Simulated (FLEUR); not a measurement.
## CrCuO2: parallel and opposed starts

Wanted: the moments of CrCuO2 and the energy of each order that was tried.

Calculated with FLEUR MaX-R8.1; PBE; all-electron FLAPW, Dirac cores, scalar-relativistic bands.

### Step 1. The starting structure

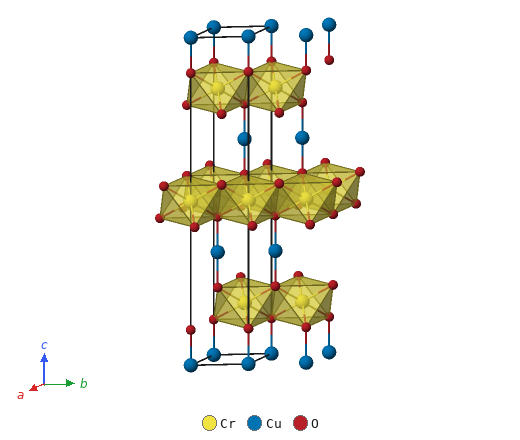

The cell as given, slightly off an axis (chromium yellow, copper blue, oxygen red). 1×2×1 cells are drawn. This picture shows the conventional cell, with its axes. Some periodic images of atoms are drawn too.

### Step 2. Order 1, typed as ferro ++

The parallel start comes first: it shows whether parallel moments hold.

inpgen writes inp.xml from crystal.txt; cutoffs, mixing, functional, smearing and local orbitals are then set in the file. The k list default-1 (kpts.xml, not shown) is a Γ-centred 8×8×8 mesh; where the ranks do not divide the number of points, some are split in two of half the weight. The seed on Cu dies away in this run, so the pattern is judged on the other seeded atoms.

The input, inp.xml:

```
<?xml version="1.0" encoding="UTF-8" standalone="no"?>
<fleurInput fleurInputVersion="0.39">
   <comment>
      CrCuO2
   </comment>
   <calculationSetup>
      <cutoffs Kmax="4.4" Gmax="13.2" GmaxXC="13.2" numbands="0"/>
      <scfLoop itmax="90" minDistance="0.00002" maxIterBroyd="40" imix="Anderson" alpha="0.05" precondParam="0.7" spinf="2.0" sdNocoIR="T"/>
      <coreElectrons ctail="T" frcor="F" kcrel="0" coretail_lmax="0"/>
      <xcFunctional name="pbe" relativisticCorrections="F"/>
      <magnetism jspins="2"/>
      <soc l_soc="F" theta="0.0" phi="0.0" spav="F"/>
      <expertModes spex="0" secvar="F"/>
      <geometryOptimization l_f="F" forcealpha="1.0" forcemix="BFGS" epsdisp="0.00001" epsforce="0.00001"/>
      <ldaU l_linMix="F" mixParam="0.05" spinf="1.0"/>
   </calculationSetup>
   <cell>
      <bzIntegration valenceElectrons="37.0" mode="hist" fermiSmearingEnergy="0.00110248">
         <kPointListSelection listName="default-1"/>
         <xi:include xmlns:xi="http://www.w3.org/2001/XInclude" href="kpts.xml"> </xi:include>
      </bzIntegration>
      <xi:include xmlns:xi="http://www.w3.org/2001/XInclude" href="sym.xml"> </xi:include>
      <bulkLattice scale="1.0">
         <bravaisMatrix>
            <row-1>    2.8094558294428196     1.6220400793972072    10.7714389102200006</row-1>
            <row-2>   -2.8094558294428196     1.6220400793972072    10.7714389102200006</row-2>
            <row-3>    0.0000000000000000    -3.2440801587944144    10.7714389102200006</row-3>
         </bravaisMatrix>
      </bulkLattice>
   </cell>
   <atomSpecies>
      <species name="Chromium (3.000" element="Cr" atomicNumber="24">
         <mtSphere radius="2.44" gridPoints="807" logIncrement="0.015"/>
         <atomicCutoffs lmax="10" lnonsphr="8"/>
         <electronConfig flipSpins="F">
            <coreConfig>(1s1/2) (2s1/2) (2p1/2) (2p3/2)</coreConfig>
            <valenceConfig>(3s1/2) (3p1/2) (3p3/2) (4s1/2) (3d3/2) (3d5/2)</valenceConfig>
            <stateOccupation state="(4s1/2)" spinUp="0.5" spinDown="0.5"/>
            <stateOccupation state="(3d3/2)" spinUp="1.0" spinDown="1.0"/>
            <stateOccupation state="(3d5/2)" spinUp="3.0" spinDown="0.0"/>
         </electronConfig>
         <energyParameters s="4" p="4" d="3" f="4"/>
         <lo type="SCLO" l="0" n="3" eDeriv="0"/>
         <lo type="SCLO" l="1" n="3" eDeriv="0"/>
      </species>
      <species name="Copper (Cu1.001" element="Cu" atomicNumber="29">
         <mtSphere radius="2.17" gridPoints="717" logIncrement="0.017"/>
         <atomicCutoffs lmax="8" lnonsphr="6"/>
         <electronConfig flipSpins="F">
            <coreConfig>(1s1/2) (2s1/2) (2p1/2) (2p3/2) (3s1/2) (3p1/2) (3p3/2)</coreConfig>
            <valenceConfig>(4s1/2) (3d3/2) (3d5/2)</valenceConfig>
            <stateOccupation state="(4s1/2)" spinUp="1.0" spinDown="0.0"/>
         </electronConfig>
         <energyParameters s="4" p="4" d="3" f="4"/>
      </species>
      <species name="Oxygen (O)" element="O" atomicNumber="8">
         <mtSphere radius="1.23" gridPoints="407" logIncrement="0.026"/>
         <atomicCutoffs lmax="6" lnonsphr="4"/>
         <electronConfig flipSpins="F">
            <coreConfig>(1s1/2)</coreConfig>
            <valenceConfig>(2s1/2) (2p1/2) (2p3/2)</valenceConfig>
            <stateOccupation state="(2p1/2)" spinUp="0.666667" spinDown="0.666667"/>
            <stateOccupation state="(2p3/2)" spinUp="1.333333" spinDown="1.333333"/>
         </electronConfig>
         <energyParameters s="2" p="2" d="3" f="4"/>
      </species>
   </atomSpecies>
   <atomGroups>
      <atomGroup species="Chromium (3.000">
         <relPos label="                   1">1.000/2.000 1.000/2.000 1.000/2.000</relPos>
         <force calculate="T" relaxXYZ="TTT"/>
      </atomGroup>
      <atomGroup species="Copper (Cu1.001">
         <relPos label="                   2">.0000000000 .0000000000 .0000000000</relPos>
         <force calculate="T" relaxXYZ="TTT"/>
      </atomGroup>
      <atomGroup species="Oxygen (O)">
         <relPos label="                   3">.1079200000 .1079200000 .1079200000</relPos>
         <relPos label="                   4">-.1079200000 -.1079200000 -.1079200000</relPos>
         <force calculate="T" relaxXYZ="TTT"/>
      </atomGroup>
   </atomGroups>
   <output dos="F" band="F" slice="F">
      <bandDOS minEnergy="-.5*Htr" maxEnergy="0.5*Htr" sigma="0.015" storeEVData="T"/>
      <plotting iplot="0" polar="F">
         <plot TwoD="T" vec1="  1.0  0.0  0.0" vec2="  0.0  1.0  0.0" vec3="  0.0  0.0  1.0" zero="  0.0  0.0  0.0" file="plot"/>
      </plotting>
      <moessbauerParams electricFieldGradient="F" isomerShift="F" coreHyperfine="F" valenceHyperfine="F"/>
   </output>
</fleurInput>
```

The input, crystal.txt:

```
CrCuO2
&input film=F cartesian=F /
1.48670000000  0.85834664520  5.70000000000
-1.48670000000  0.85834664520  5.70000000000
0.00000000000  -1.71669329040  5.70000000000
1.8897261246
1.0 1.0 1.0

4
24 0.50000000000  0.50000000000  0.50000000000 : 3.000
29 0.00000000000  0.00000000000  0.00000000000 : 1.001
8 0.10792000000  0.10792000000  0.10792000000
8 0.89208000000  0.89208000000  0.89208000000

&kpt div1=8 div2=8 div3=8 gamma=T /
```

Started as:

```bash
$ OMP_NUM_THREADS=1 inpgen -f crystal.txt > inpgen.log  # inp.xml is then edited as shown
$ OMP_NUM_THREADS=1 mpirun -n 4 fleur_MPI > fleur.log
```

Output:

```text
Welcome to FLEUR        (www.flapw.de)
      MaX-Release 8.1          (www.max-centre.eu)

 ========== k-point set info ==========
 Selected k-point list: default-1
 k-point list type: mesh
 0 x 0 x 0
 Number of k points: 68

 ------------Calculation Setup---------------------------
 Number of MPI-tasks      :            4
 Number of PE/node        :            4
 Number of OMP-threads    :            1
 k-points in parallel     :            4
 pe's per k-point         :            1
 No of k-point loops      :           17
 Eigenvalue solver        :       lapack
 Number of basis functions:          456
 Approximate size of matrices (H+S) per k-point:         0.003 GB
 --------------------------------------------------------
 Iteration:     1   Distance:      43.01570350 me/bohr^3
 Iteration:     2   Distance:      35.77765594 me/bohr^3
 Iteration:     3   Distance:      18.49861576 me/bohr^3
 Iteration:     4   Distance:      13.85302579 me/bohr^3
 Iteration:     5   Distance:      15.61267584 me/bohr^3
 Iteration:     6   Distance:      10.72336434 me/bohr^3
 Iteration:     7   Distance:       4.34091386 me/bohr^3
 Iteration:     8   Distance:       3.08876585 me/bohr^3
 Iteration:     9   Distance:       1.12844525 me/bohr^3
 Iteration:    10   Distance:       1.22552661 me/bohr^3
 Iteration:    11   Distance:       0.59230968 me/bohr^3
 Iteration:    12   Distance:       0.31726402 me/bohr^3
 Iteration:    13   Distance:       0.08898927 me/bohr^3
 Iteration:    14   Distance:       0.09550465 me/bohr^3
 Iteration:    15   Distance:       0.01784386 me/bohr^3
 Iteration:    16   Distance:       0.01321241 me/bohr^3
 Iteration:    17   Distance:       0.00177767 me/bohr^3
 Iteration:    18   Distance:       0.00133824 me/bohr^3
 Iteration:    19   Distance:       0.00034170 me/bohr^3
 Iteration:    20   Distance:       0.00012356 me/bohr^3
 Iteration:    21   Distance:       0.00006013 me/bohr^3
 Iteration:    22   Distance:       0.00001471 me/bohr^3

 ********************************************************************
 Run finished successfully
 Stop message:
   all done
 ********************************************************************

--- out.xml (last complete iteration) ---
<iteration numberForCurrentRun="   22" overallNumber="   22">
         [... left out ...]
         <bandgap value="1.1114186625" units="eV"/>
         <sumValenceSingleParticleEnergies value="-10.0964157632" units="Htr"/>
         <FermiEnergy value="0.2883437641" units="Htr"/>
         <valenceDensity>
            <mtCharges spin="1">
               <mtCharge atomType="1" total="8.0231920" s="1.1751797" p="3.2535048" d="3.4675589" f="0.0880771"/>
               <mtCharge atomType="2" total="4.9071816" s="0.1911630" p="0.1286366" d="4.5610677" f="0.0183876"/>
               <mtCharge atomType="3" total="1.9092081" s="0.5923232" p="1.3135073" d="0.0030145" f="0.0003134"/>
            </mtCharges>
            <mtCharges spin="2">
               <mtCharge atomType="1" total="5.1839660" s="1.1482363" p="3.2318250" d="0.6804076" f="0.0837004"/>
               <mtCharge atomType="2" total="4.8789256" s="0.1742670" p="0.1212506" d="4.5581204" f="0.0175987"/>
               <mtCharge atomType="3" total="1.9066366" s="0.5928846" p="1.3119955" d="0.0015671" f="0.0001588"/>
            </mtCharges>
            <spinDependentCharge spin="1" total="20.0000000" interstitial="3.2512103" mtSpheres="16.7487897"/>
            <spinDependentCharge spin="2" total="17.0000000" interstitial="3.1238352" mtSpheres="13.8761648"/>
            <totalCharge value="37.0000000000"/>
         </valenceDensity>
         [... left out ...]
         <allElectronCharges>
            <spinDependentCharge spin="1" total="36.0000000" interstitial="3.2552626" mtSpheres="32.7447374"/>
            <spinDependentCharge spin="2" total="33.0000000" interstitial="3.1278783" mtSpheres="29.8721217"/>
            <totalCharge value="68.9999999801"/>
         </allElectronCharges>
         <magneticMomentsInMTSpheres units="muBohr">
            <globalMagMoment atomType="1" vec="0.00000   0.00000   2.83923"/>
            <localMagMoment atomType="1" vec="0.00000   0.00000   2.83923"/>
            <globalMagMoment atomType="2" vec="0.00000   0.00000   0.02825"/>
            <localMagMoment atomType="2" vec="0.00000   0.00000   0.02825"/>
            <globalMagMoment atomType="3" vec="0.00000   0.00000   0.00257"/>
            <localMagMoment atomType="3" vec="0.00000   0.00000   0.00257"/>
         </magneticMomentsInMTSpheres>
         <moessbauerParams unitsHFF="kG" unitsIS="e/bohr^3" unitsEFG="Htr/bohr^2">
         </moessbauerParams>
         <totalEnergy value="    -2856.4329891499" units="Htr">
            <sumOfEigenvalues value="    -1632.8454731525">
               <coreElectrons value="-1622.7490573893"/>
               <valenceElectrons value="-10.0964157632"/>
            </sumOfEigenvalues>
            <densityCoulombPotentialIntegral value="-4356.2224783689"/>
            <densityEffectivePotentialIntegral value="-4529.4414734179"/>
            <chargeDenXCDenIntegral value="-133.5631458617"/>
            <FockExchangeEnergyValence value="0.0000000000"/>
            <FockExchangeEnergyCore value="0.0000000000"/>
            <atomTypeDependentContributions atomType="1">
               <electronNucleiInteractionDifferentMTs value="1252.2634142010"/>
               <MadelungTerm value="-6.8041867652"/>
            </atomTypeDependentContributions>
            <atomTypeDependentContributions atomType="2">
               <electronNucleiInteractionDifferentMTs value="1988.2640974413"/>
               <MadelungTerm value="-11.9425199868"/>
            </atomTypeDependentContributions>
            <atomTypeDependentContributions atomType="3">
               <electronNucleiInteractionDifferentMTs value="168.3023291502"/>
               <MadelungTerm value="-13.7780568247"/>
            </atomTypeDependentContributions>
            <tkbTimesEntropy value="0.0000000000"/>
            <freeEnergy value="-2856.4329891499"/>
            <extrapolationTo0K value="-2856.4329891499"/>
         </totalEnergy>
         <densityConvergence units="me/bohr^3">
            <chargeDensity spin="1" distance="0.0000051666"/>
            <chargeDensity spin="2" distance="0.0000105844"/>
            <overallChargeDensity distance="0.0000147120"/>
            <spinDensity distance="0.0000078103"/>
         </densityConvergence>
      </iteration>
```

Run time: 2.4 min. Hardware: 4 MPI ranks of Arm Neoverse N1, shared host; peak memory 0.32 GiB.

Spin moment in the muffin-tin sphere by atom:

| atom | spin moment in the muffin-tin sphere (μB) |
| --- | --- |
| Cr1 | 2.84 |
| Cu2 | 0.03 |
| O3 | 0.00 |
| O4 | 0.00 |

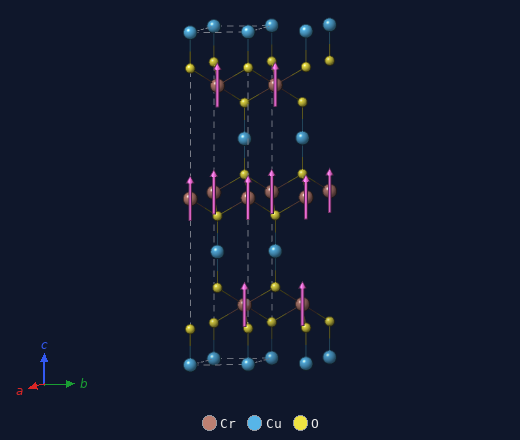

Spin moment in the muffin-tin sphere as arrows, the longest 2.84 μB. Up and down stand for the sign. Arrows give size and sign along the axis of quantisation, drawn up and down the page. 1×2×1 conventional cells are drawn. Some periodic images of atoms are drawn too.

Numbers from this step:

- free energy: -77727.5014 eV
- program's band gap on this mesh (in a metal only a level spacing): 1.111 eV
- magnetization: 3 μB
- final state: ferromagnetic

After 22 cycles the largest moment stands at 2.84 μB.

(Part 1 of 4 ends here.)

[Logs and program files are shortened in this print: banners, set-up blocks, solver, clock and traceback lines can be left out without a mark of their own.]

[Logs are printed without paths, hosts, clocks, repeated set-up lines and the standing remarks that a program may print on its own settings, such as how far it seeks lower states.]

[Hosts, paths, dates, database ids (printed as entryN), source tags and the programs' standing remarks are cut or masked in the printed files.]

[Where a cell is said to come from a database of computed structures, the database is the Materials Project.]
